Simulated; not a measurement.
# Charge state +3 of V_N in AlN (P6_3mc)

One charge state (+3) of a vacancy in AlN (P6_3mc), run in a cell of 72 host atoms with 1 N taken out.

Main program and level: unnamed code; plane-wave PAW DFT, r2SCAN; relaxation and single points of a defect supercell at fixed charge in a uniform background.

**1. Starting point**

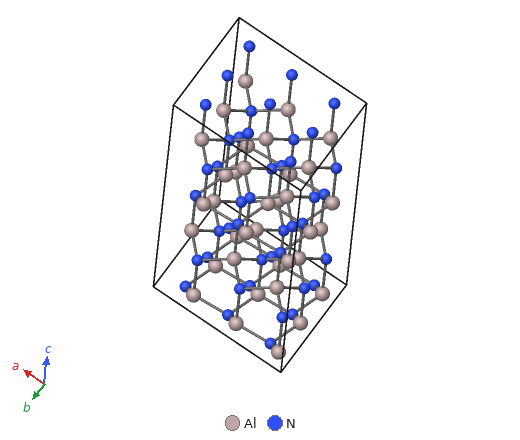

The starting structure, seen from a free direction (aluminium light grey, nitrogen blue). Some periodic images of atoms are drawn too.

The cell holds 71 atoms: 36 Al and 35 N. Its edges and angles: a = 9.180 Å, b = 9.180 Å, c = 9.807 Å, α = 90.0°, β = 90.0°, γ = 120.0°. It derives from AlN (space group P6_3mc). Nearest the centre at fractional (0.556, 0.444, 0.440): Al57 at 1.86 Å, Al26 at 1.86 Å, Al34 at 1.86 Å, Al33 at 1.87 Å, N63 at 3.02 Å, N32 at 3.02 Å, N39 at 3.02 Å, N28 at 3.02 Å. The cell carries charge +3.

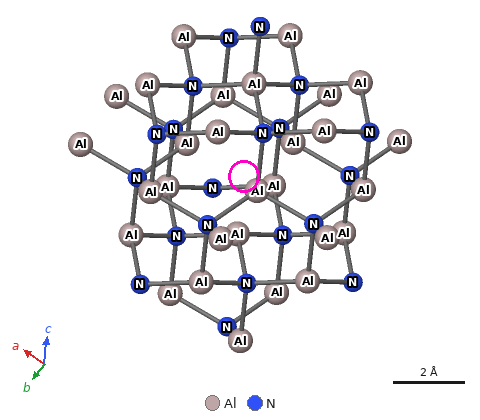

The atoms within 5 Å of the centre. A ring marks the centre wherever it is empty.

Structure file:

```xyz
71
Lattice="9.1798 0.0000 0.0000 -4.5899 7.9499 0.0000 0.0000 0.0000 9.8071" Properties=species:S:1:pos:R:3 pbc="T T T"
Al    1.5300    0.8833    2.4479
Al    0.0000    1.7666    4.8997
N     1.5300    0.8833    4.3190
N     0.0000    1.7666    1.8673
Al    1.5300    0.8833    7.3514
Al    0.0000    1.7666    9.8032
N     1.5300    0.8833    9.2226
N     0.0000    1.7666    6.7708
Al    0.0000    3.5333    2.4479
Al   -1.5300    4.4166    4.8997
N     0.0000    3.5333    4.3190
N    -1.5300    4.4166    1.8673
Al    0.0000    3.5333    7.3514
Al   -1.5300    4.4166    9.8032
N     0.0000    3.5333    9.2226
N    -1.5300    4.4166    6.7708
Al   -1.5300    6.1833    2.4479
Al   -3.0599    7.0666    4.8997
N    -1.5300    6.1833    4.3190
N    -3.0599    7.0666    1.8673
Al   -1.5300    6.1833    7.3514
Al   -3.0599    7.0666    9.8032
N    -1.5300    6.1833    9.2226
N    -3.0599    7.0666    6.7708
Al    4.5899    0.8833    2.4479
Al    3.0599    1.7666    4.8997
N     4.5899    0.8833    4.3190
N     3.0599    1.7666    1.8673
Al    4.5899    0.8833    7.3514
Al    3.0599    1.7666    9.8032
N     4.5899    0.8833    9.2226
N     3.0599    1.7666    6.7708
Al    3.0599    3.5333    2.4479
Al    1.5300    4.4166    4.8997
N     1.5300    4.4166    1.8673
Al    3.0599    3.5333    7.3514
Al    1.5300    4.4166    9.8032
N     3.0599    3.5333    9.2226
N     1.5300    4.4166    6.7708
Al    1.5300    6.1833    2.4479
Al    0.0000    7.0666    4.8997
N     1.5300    6.1833    4.3190
N     0.0000    7.0666    1.8673
Al    1.5300    6.1833    7.3514
Al    0.0000    7.0666    9.8032
N     1.5300    6.1833    9.2226
N     0.0000    7.0666    6.7708
Al    7.6498    0.8833    2.4479
Al    6.1198    1.7666    4.8997
N     7.6498    0.8833    4.3190
N     6.1198    1.7666    1.8673
Al    7.6498    0.8833    7.3514
Al    6.1198    1.7666    9.8032
N     7.6498    0.8833    9.2226
N     6.1198    1.7666    6.7708
Al    6.1198    3.5333    2.4479
Al    4.5899    4.4166    4.8997
N     6.1198    3.5333    4.3190
N     4.5899    4.4166    1.8673
Al    6.1198    3.5333    7.3514
Al    4.5899    4.4166    9.8032
N     6.1198    3.5333    9.2226
N     4.5899    4.4166    6.7708
Al    4.5899    6.1833    2.4479
Al    3.0599    7.0666    4.8997
N     4.5899    6.1833    4.3190
N     3.0599    7.0666    1.8673
Al    4.5899    6.1833    7.3514
Al    3.0599    7.0666    9.8032
N     4.5899    6.1833    9.2226
N     3.0599    7.0666    6.7708
```

Known beforehand: the electronic dielectric constant, (4.49, 4.49, 4.72), and the static one, (8.15, 8.15, 9.65), computed on the host (DFPT, PBEsol, on the r2SCAN cell), and a cell off the functional's own equilibrium shifts the ionic part.

The relaxed host is scaled by −1.5 % along all axes; the dielectric constants are those of the unstrained host.

The cell's shortest repeat is 9.2 Å.

**2. Relaxing the atoms, r2SCAN**

Each atom starts 0.05 Å or so off its site in a random direction: a symmetric start keeps its symmetry, and would miss off-centre moves and Jahn–Teller distortions. Forces are taken at one point at (¼, ¼, ¼). The cell holds 3 electrons fewer than the neutral one, with a uniform background that keeps it neutral on the whole.

qp3.relax/input.yaml reads:

```yaml
crystal:
  lattice:
    - [3.05992402, 3.0e-08, 0.0]
    - [-1.52996203, 2.64997192, 0.0]
    - [0.0, 0.0, 4.90356528]
  atoms:
    - { symbol: Al, position: [0.66666667, 0.33333333, 0.49920333] }
    - { symbol: Al, position: [0.33333333, 0.66666667, 0.99920333] }
    - { symbol: "N", position: [0.66666667, 0.33333333, 0.88079667] }
    - { symbol: "N", position: [0.33333333, 0.66666667, 0.38079667] }
  supercell: [3, 3, 2]
  defects: [{ vacancy: 34 }]
total_charge: 3
basis:
  ecutwfc: 500
  xc_grid: 2
hamiltonian:
  xc: r2scan
  pseudopotentials: { kind: paw, paw: { folder: soft_1 } }
kpoints:
  mp_grid: { grid: [1, 1, 1], shift: [0.25, 0.25, 0.25] }
scf:
  occupations: { method: fixed }
  max_iter: 100
output:
  forces: true
  charged_corrections: { epsilon: [4.49, 4.49, 4.72], static_epsilon: [8.15, 8.15, 9.65] }
relax:
  f_tol: 0.02
  max_steps: 80
  random_displacement: { amplitude: 0.05, seed: 3559 }
checkpoint:
  write: "../qp3.relax.run"
  compress: false
  write_wavefunctions: true
  write_every: 100000
```

On the command line:

```
dft run input.yaml --threads 4 --pin off --max-ram 7536MiB --backend cpu --events-out ev --progress --plain --runs-dir out
```

Numbers of over 12 decimals in the logs are rounded to 6 here.

Log:

```text
[... repeated set-up lines and file paths are left out, and long positions are rounded to six places ...]
Engine: dft, aarch64-unknown-linux-gnu
Pseudopotentials: kind: paw
Pseudopotential: Al, paw, valence charge 3, recommended cutoff 500 eV (meta_gga), soft_1/Al.paw
Pseudopotential: N, paw, valence charge 5, recommended cutoff 500 eV (meta_gga), soft_1/N.paw
Functional definition: r2SCAN
  parameter k0 = 0.174
  parameter k1 = 0.065
  parameter a1 = 4.9479
  exchange = r2scan_x(k0 = k0, k1 = k1, a1 = a1)
  correlation = r2scan_c
Crystal: 71 atoms, lattice volume = 715.709 Å³
Basis set: ecut = 500 eV, 18143 PW (Γ), exchange–correlation on 144×144×144 points (8 copies of the dense FFT grid, shifted against one another)
Bands: 211, of which v1, the nominal top of the filled ones, is band 140 counted from 1 (139 counted from 0)
Symmetry: 1 space group operations
k-points: 1
Non-local potential: Al, projectors of the file, l = 0: 2, l = 1: 2, l = 2: 1
Non-local potential: N, projectors of the file, l = 0: 2, l = 1: 2, l = 2: 1
PAW form: soft (Blöchl's): semilocal exchange-correlation on the pseudo side does not see the compensation charge
PAW frozen core: Al, regenerated for the run's functional (the file was generated under x = pbe(κ = 0.804, μ = 0.219515), c = pbe(β = 0.066725))
PAW frozen core: N, regenerated for the run's functional (the file was generated under x = pbe(κ = 0.804, μ = 0.219515), c = pbe(β = 0.066725))
PAW one-centre angular grid: Al, 302 points (default); XC on 160 Gauss nodes
PAW one-centre angular grid: N, 302 points (default); XC on 160 Gauss nodes
Initial density: superposition of atomic densities (chi_scale 0.1, normalization cell, long waves kept (reshape's long-wave potential 0.20 eV rms))
Initial wavefunctions: pseudopotential atomic-orbital guess
Functional: x = r2scan, c = r2scan; τ floored in thin density (d = 2e-4 eV/Å³)
SCF iter   1: F=—  HF=-33108.313879 eV  |F-HF|=—  |Δ(HF+E_count)|=         —  Δρ=1.54e-1  dr2=2.18e2  dr2_τ=2.24e1  ethr=3.10e-3  ⟨swp⟩=5.0  Hψ=725  notcnv=0  defer=67
preconditioner: auto → Resta (q_TF=auto, 2.333 Å⁻¹)  ε∞=3.2  [insulator: Δε(μ)=2.596 eV  Ē_g=15.573 eV  n_scr=144 (ndim 8)  ℏωp=23.2 eV  f_vac=0.000  ε∞_Penn≈3.2]
SCF iter   2: F=—  HF=-33053.464670 eV  |F-HF|=—  |Δ(HF+E_count)|=    5.48e1  Δρ=4.94e-2  dr2=1.35e1  dr2_τ=5.11e0  ethr=3.10e-3  ⟨swp⟩=3.0  Hψ=419  notcnv=0  defer=67
SCF iter   3: F=—  HF=-33056.998907 eV  |F-HF|=—  |Δ(HF+E_count)|=    3.53e0  Δρ=2.92e-2  dr2=6.08e0  dr2_τ=2.60e-1  ethr=3.10e-3  ⟨swp⟩=3.0  Hψ=328  notcnv=0  defer=67
SCF iter   4: F=—  HF=-33058.003047 eV  |F-HF|=—  |Δ(HF+E_count)|=    1.00e0  Δρ=1.84e-2  dr2=5.26e0  dr2_τ=2.59e-1  ethr=2.17e-3  ⟨swp⟩=3.0  Hψ=255  notcnv=0  defer=69
SCF iter   5: F=—  HF=-33057.560779 eV  |F-HF|=—  |Δ(HF+E_count)|=   4.42e-1  Δρ=1.08e-2  dr2=2.11e0  dr2_τ=5.60e-2  ethr=1.88e-3  ⟨swp⟩=2.0  Hψ=220  notcnv=0  defer=69
SCF iter   6: F=—  HF=-33057.380734 eV  |F-HF|=—  |Δ(HF+E_count)|=   1.80e-1  Δρ=6.67e-3  dr2=8.51e-1  dr2_τ=1.02e-2  ethr=7.53e-4  ⟨swp⟩=1.0  Hψ=144  notcnv=0  defer=67
SCF iter   7: F=—  HF=-33057.298277 eV  |F-HF|=—  |Δ(HF+E_count)|=   8.25e-2  Δρ=5.35e-3  dr2=5.93e-1  dr2_τ=7.55e-3  ethr=3.04e-4  ⟨swp⟩=2.0  Hψ=145  notcnv=0  defer=69
SCF iter   8: F=—  HF=-33057.261377 eV  |F-HF|=—  |Δ(HF+E_count)|=   3.69e-2  Δρ=5.68e-3  dr2=6.01e-1  dr2_τ=1.20e-2  ethr=2.12e-4  ⟨swp⟩=2.0  Hψ=222  notcnv=0  defer=69
SCF iter   9: F=—  HF=-33057.228237 eV  |F-HF|=—  |Δ(HF+E_count)|=   3.31e-2  Δρ=2.04e-3  dr2=5.38e-2  dr2_τ=1.75e-3  ethr=2.12e-4  ⟨swp⟩=1.0  Hψ=144  notcnv=0  defer=69
SCF iter  10: F=—  HF=-33057.229848 eV  |F-HF|=—  |Δ(HF+E_count)|=   1.61e-3  Δρ=3.47e-3  dr2=2.91e-1  dr2_τ=2.55e-3  ethr=1.92e-5  ⟨swp⟩=3.0  Hψ=252  notcnv=0  defer=69
SCF iter  11: F=—  HF=-33057.235350 eV  |F-HF|=—  |Δ(HF+E_count)|=   5.50e-3  Δρ=3.09e-3  dr2=2.29e-1  dr2_τ=2.81e-3  ethr=1.92e-5  ⟨swp⟩=3.0  Hψ=148  notcnv=0  defer=69
SCF iter  12: F=—  HF=-33057.229474 eV  |F-HF|=—  |Δ(HF+E_count)|=   5.88e-3  Δρ=2.38e-3  dr2=1.37e-1  dr2_τ=2.98e-4  ethr=1.92e-5  ⟨swp⟩=2.0  Hψ=145  notcnv=0  defer=69
SCF iter  13: F=—  HF=-33057.224593 eV  |F-HF|=—  |Δ(HF+E_count)|=   4.88e-3  Δρ=1.19e-3  dr2=3.62e-2  dr2_τ=9.45e-5  ethr=1.92e-5  ⟨swp⟩=1.0  Hψ=144  notcnv=0  defer=67
SCF iter  14: F=—  HF=-33057.223964 eV  |F-HF|=—  |Δ(HF+E_count)|=   6.29e-4  Δρ=9.98e-4  dr2=2.39e-2  dr2_τ=3.06e-4  ethr=1.29e-5  ⟨swp⟩=2.0  Hψ=145  notcnv=0  defer=69
SCF iter  15: F=—  HF=-33057.223494 eV  |F-HF|=—  |Δ(HF+E_count)|=   4.70e-4  Δρ=4.56e-4  dr2=4.83e-3  dr2_τ=1.72e-5  ethr=8.53e-6  ⟨swp⟩=1.0  Hψ=144  notcnv=0  defer=67
SCF iter  16: F=—  HF=-33057.223379 eV  |F-HF|=—  |Δ(HF+E_count)|=   1.16e-4  Δρ=1.02e-4  dr2=1.73e-4  dr2_τ=1.26e-5  ethr=1.72e-6  ⟨swp⟩=1.0  Hψ=211  notcnv=0  defer=67
SCF iter  17: F=—  HF=-33057.223378 eV  |F-HF|=—  |Δ(HF+E_count)|=   5.76e-7  Δρ=7.43e-5  dr2=1.18e-4  dr2_τ=8.17e-7  ethr=6.19e-8  ⟨swp⟩=1.0  Hψ=144  notcnv=0  defer=67
SCF iter  18: F=—  HF=-33057.223375 eV  |F-HF|=—  |Δ(HF+E_count)|=   2.59e-6  Δρ=2.48e-5  dr2=1.16e-5  dr2_τ=2.36e-7  ethr=4.21e-8  ⟨swp⟩=1.0  Hψ=144  notcnv=0  defer=67
SCF iter  19: F=-33057.223375 eV  HF=-33057.223375 eV  |F-HF|=7.15e-8  |Δ(HF+E_count)|=   5.61e-7  Δρ=5.89e-6  dr2=2.05e-7  dr2_τ=1.74e-8  ethr=3.57e-9  ⟨swp⟩=3.0  Hψ=419  notcnv=0
SCF 1 converged in 19 iterations: F = -33057.223375 eV  dr2 = 2.05e-7
  greatest PAW one-centre occupation: 0.806 electrons in one spin orbital (limit 2), on the N atom at site 27 (counted from 0), in its partial waves of l = 0
relax step   1: F+E_penalty+E_count = -33057.22337478 eV  Δ(F+E_penalty+E_count) = +0.000e0 eV  max|allowed force component| = 2.175e0 eV/Å  Δτ_max = 0.0000 Å  (19 SCF iters, dr2 threshold 1.00e-5 eV, accepted)
[... the SCF cycles and remarks between the steps are left out from here to the last step ...]
relax step   2: F+E_penalty+E_count = -33059.22429815 eV  Δ(F+E_penalty+E_count) = -2.001e0 eV  max|allowed force component| = 1.991e0 eV/Å  Δτ_max = 0.1026 Å  (11 SCF iters, dr2 threshold 1.00e-4 eV, accepted)
relax step   3: F+E_penalty+E_count = -33061.08131871 eV  Δ(F+E_penalty+E_count) = -1.857e0 eV  max|allowed force component| = 1.442e0 eV/Å  Δτ_max = 0.1926 Å  (7 SCF iters, dr2 threshold 1.00e-4 eV, accepted)
relax step   4: F+E_penalty+E_count = -33061.48808679 eV  Δ(F+E_penalty+E_count) = -4.068e-1 eV  max|allowed force component| = 5.386e-1 eV/Å  Δτ_max = 0.2000 Å  (5 SCF iters, dr2 threshold 1.00e-4 eV, accepted)
relax step   5: F+E_penalty+E_count = -33061.58758306 eV  Δ(F+E_penalty+E_count) = -9.950e-2 eV  max|allowed force component| = 2.957e-1 eV/Å  Δτ_max = 0.1255 Å  (5 SCF iters, dr2 threshold 4.05e-5 eV, accepted)
relax step   6: F+E_penalty+E_count = -33061.55653216 eV  Δ(F+E_penalty+E_count) = +3.105e-2 eV  max|allowed force component| = 7.071e-1 eV/Å  Δτ_max = 0.0560 Å  (5 SCF iters, dr2 threshold 1.22e-5 eV, rejected (line search))
relax step   7: F+E_penalty+E_count = -33061.60564807 eV  Δ(F+E_penalty+E_count) = -1.807e-2 eV  max|allowed force component| = 3.554e-2 eV/Å  Δτ_max = 0.0270 Å  (7 SCF iters, accepted)
relax step   8: F+E_penalty+E_count = -33061.60474479 eV  Δ(F+E_penalty+E_count) = +9.033e-4 eV  max|allowed force component| = 6.228e-2 eV/Å  Δτ_max = 0.0106 Å  (6 SCF iters, rejected (line search))
SCF iter   1: F=—  HF=-33061.606778 eV  |F-HF|=—  |Δ(HF+E_count)|=         —  Δρ=4.42e-4  dr2=1.78e-3  dr2_τ=5.36e-3  ethr=5.26e-6  ⟨swp⟩=4.0  Hψ=410  notcnv=0  defer=69
SCF iter   2: F=—  HF=-33061.606263 eV  |F-HF|=—  |Δ(HF+E_count)|=   5.15e-4  Δρ=2.51e-4  dr2=5.45e-4  dr2_τ=6.94e-6  ethr=6.37e-7  ⟨swp⟩=1.0  Hψ=219  notcnv=0  defer=69
SCF iter   3: F=—  HF=-33061.606105 eV  |F-HF|=—  |Δ(HF+E_count)|=   1.58e-4  Δρ=5.94e-5  dr2=1.86e-5  dr2_τ=3.92e-6  ethr=1.95e-7  ⟨swp⟩=2.0  Hψ=277  notcnv=0  defer=67
SCF iter   4: F=—  HF=-33061.606035 eV  |F-HF|=—  |Δ(HF+E_count)|=   7.06e-5  Δρ=2.29e-5  dr2=2.23e-6  dr2_τ=2.68e-7  ethr=6.65e-9  ⟨swp⟩=2.0  Hψ=284  notcnv=0  defer=67
SCF iter   5: F=—  HF=-33061.606036 eV  |F-HF|=—  |Δ(HF+E_count)|=   1.26e-6  Δρ=5.89e-6  dr2=2.26e-7  dr2_τ=1.47e-8  ethr=7.95e-10  ⟨swp⟩=2.0  Hψ=283  notcnv=0  defer=67
SCF iter   6: F=-33061.606036 eV  HF=-33061.606036 eV  |F-HF|=7.60e-9  |Δ(HF+E_count)|=   2.70e-8  Δρ=1.60e-6  dr2=1.75e-8  dr2_τ=1.65e-9  ethr=3.57e-11  ⟨swp⟩=3.0  Hψ=495  notcnv=0
SCF 9 converged in 6 iterations: F = -33061.606036 eV  dr2 = 1.75e-8
relax step   9: F+E_penalty+E_count = -33061.60603602 eV  Δ(F+E_penalty+E_count) = -3.880e-4 eV  max|allowed force component| = 1.547e-2 eV/Å  Δτ_max = 0.0050 Å  (6 SCF iters, accepted)
NSCF: frozen V_eff on 1 k-points
the band table was solved once a step of the walk had ended and its energy, with any forces and stress, was formed, with the checks that follow a solve (1174 applications of the Hamiltonian). They found nothing against the state; [...]
iter 1 solved again at ethr=6.26e-12 eV; its pass at ethr=3.10e-3 eV (dr2=1.75e-8 eV) is discarded
SCF iter   1: F=—  HF=-33061.606036 eV  |F-HF|=—  |Δ(HF+E_count)|=         —  Δρ=1.60e-6  dr2=1.75e-8  dr2_τ=1.65e-9  ethr=6.26e-12  ⟨swp⟩=1.0  Hψ=587  notcnv=0
SCF iter   2: F=-33061.606036 eV  HF=-33061.606036 eV  |F-HF|=2.40e-10  |Δ(HF+E_count)|=   2.28e-9  Δρ=7.18e-7  dr2=3.54e-9  dr2_τ=3.20e-10  ethr=6.24e-12  ⟨swp⟩=3.0  Hψ=481  notcnv=0
SCF 10 converged in 2 iterations: F = -33061.606036 eV  dr2 = 3.54e-9
NSCF: frozen V_eff on 1 k-points
the band table was solved once a step of the walk had ended and its energy, with any forces and stress, was formed, with the checks that follow a solve (766 applications of the Hamiltonian). They found nothing against the state; [...]
SCF converged after 2 iterations
Free energy (F): -33061.606036 eV
Harris-Foulkes:  -33061.606036 eV  (|F-HF|=2.40e-10)
Internal energy: -33061.606036 eV  (E = F + TS)
E sigma→0 (E₀):  -33061.606036 eV
Fermi energy:    7.072031 eV
--- Per-component energies (eV) ---
  E_band       = 471.366634
  E_kinetic    = 5579.560561
  E_local      = -7688.668849  (includes V_loc(G=0)·N_el)
  E_nonlocal   = 1548.041032
  E_hartree    = 2918.213764
  E_xc         = -3400.709605
  E_vxc        = -4148.955854  (∫ρ·V_xc dr)
  E_paw        = -21659.045795  (= ΣΔE_a)
  E_vpaw       = -875.321788  (= ΣTr[D̂ρ^β])
  E_aug_tail   = 0.000528  (compensation charges beyond the density's cutoff)
  E_vtau       = 220.283692  (kinetic-family band-sum trace: ∫τ·v_τ [+ j·A + Jᵃ·Aᵃ] dr)
  E_ewald      = -10355.799011
  E_core_change = -3.198660  (= ΣΔE_core)
  E_smearing   = -0.000000  (= −TS)
  E_closure    = -0.000000  (closes the sum)
  E_deformation_potential = 53.664247  (in the stress; not in F)
  Σ components = -33061.606036   (vs F -33061.606036, Δ=0.00e0)
--- Forces (eV/Å), atoms counted from 1 ---
  atom   1  Al     0.00804750    -0.00277280    -0.00073900
  atom   2  Al     0.00122747     0.00150932     0.00521754
  [... 23 atoms left out ...]
  atom  26  Al     0.00267649    -0.00024294     0.00029354
  [... 1 atom left out ...]
  atom  28  N      0.00288918    -0.00747246     0.00368073
  [... 3 atoms left out ...]
  atom  32  N      0.00103994    -0.00155294     0.00038521
  atom  33  Al    -0.00193082    -0.00165069    -0.01462117
  atom  34  Al     0.00036664    -0.00043660     0.00056618
  atom  35  N     -0.00420929     0.00504132     0.00298977
  [... 3 atoms left out ...]
  atom  39  N      0.00008260    -0.00005396     0.00067639
  [... 17 atoms left out ...]
  atom  57  Al    -0.00039536     0.00053668     0.00369232
  [... 1 atom left out ...]
  atom  59  N      0.01109711     0.00479818     0.00578758
  [... 3 atoms left out ...]
  atom  63  N      0.00136489     0.00107790    -0.00141678
  [... 8 atoms left out ...]
  max |Σ_I F_I| component: 6.06e-2 eV/Å
--- Charged-cell corrections in eV (Makov–Payne, q = +3.000 e, ε = [8.150, 8.150, 9.650]) ---
  F (periodic)     = -33061.606036  (uncorrected; the corrections below are reported, never added to it)
  E_corr1          = +2.401013  (monopole, q²α_M/2ε̄L, of the cell on which ε is isotropic)
  F Makov-Payne    = -33059.205023  (F + E_corr1; no measured alignment; for a localised charge, not one spread in a band: unchecked)
  no potential alignment in this run, which stands beside a crystal: run the host's input off dft write-host-input, and read the two finished runs by dft place-levels (neither reads a slab, a wire or a sheet, whose cell leaves a vacuum)
--- Band table (eV) ---
  k-point 0: bands = ["-8.6649", "-8.3988", "-8.3031", "-8.1690", [... 203 left out ...] "18.4420", "18.4768", "18.4926", "18.5518"]
--- Relaxed structure (9 steps of the walk, 7 accepted, 0 SCFs on fresh bases) ---
  F+E_penalty+E_count = -33061.60603602 eV   max|allowed force component| = 1.547e-2 eV/Å
  atoms:
    - { symbol: Al, position: [0.221022, 0.111302, 0.247896] }
    - { symbol: Al, position: [0.108721, 0.221126, 0.501527] }
    [... 23 atoms left out ...]
    - { symbol: Al, position: [0.424329, 0.182297, 0.513337] }
    [... 1 atom left out ...]
    - { symbol: N, position: [0.442967, 0.218967, 0.190452] }
    [... 3 atoms left out ...]
    - { symbol: N, position: [0.445813, 0.224605, 0.693782] }
    - { symbol: Al, position: [0.555689, 0.444479, 0.186828] }
    - { symbol: Al, position: [0.424584, 0.575564, 0.513460] }
    - { symbol: N, position: [0.443099, 0.557006, 0.190384] }
    [... 3 atoms left out ...]
    - { symbol: N, position: [0.445985, 0.554242, 0.693856] }
    [... 17 atoms left out ...]
    - { symbol: Al, position: [0.817848, 0.575756, 0.513330] }
    [... 1 atom left out ...]
    - { symbol: N, position: [0.781172, 0.557162, 0.190426] }
    [... 3 atoms left out ...]
    - { symbol: N, position: [0.775522, 0.554260, 0.693784] }
    [... 8 atoms left out ...]
```

It took 1.9 min on 4 threads of Arm Neoverse V1, shared host; peak memory 1.5 GiB; 7.4 min of CPU time.

(Continued in part 2 of 2.)

[Logs are printed without paths, hosts, clocks, repeated set-up lines and the standing remarks that a program may print on its own settings, such as how far it seeks lower states.]

[Hosts, paths, dates, database ids (printed as entryN), source tags and the programs' standing remarks are cut or masked in the printed files.]

[A defect's name tells the site on which it was built; relaxed atoms can leave that site.]

[For some hosts the program warned that the k-mesh of the response run may be too coarse for force constants and the static dielectric constant; such warnings are not shown here.]
